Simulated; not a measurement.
# Atoms in CaIr₂

CaIr₂ in the cubic space group Fd3̄m; a = 7.485 Å. This is the relaxed structure, by PBEsol.

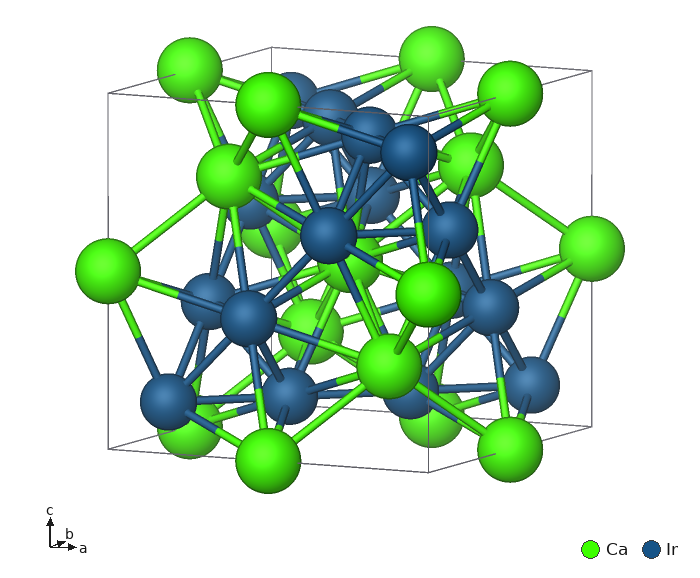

Thin lines mark the conventional cell.

Each Ca has twelve Ir and four Ca neighbours, twelve at 3.10 Å and four at 3.24 Å. Around each Ir lie six Ir and six Ca, at the corners of a distorted icosahedron, six at 2.65 Å and six at 3.10 Å.

With 8 formula units in a cell of 419.4 Å³ the density is 13.45 g/cm³. The structure is taken as given: this run doesn't tell whether it is the form that the compound takes at room conditions.

Measured cost: 20 s on 4 threads of Arm Neoverse V1, shared host (cell relaxation, PBEsol, CaIr2, 6 atoms, k-mesh 10×10×10, cutoff 420 eV).
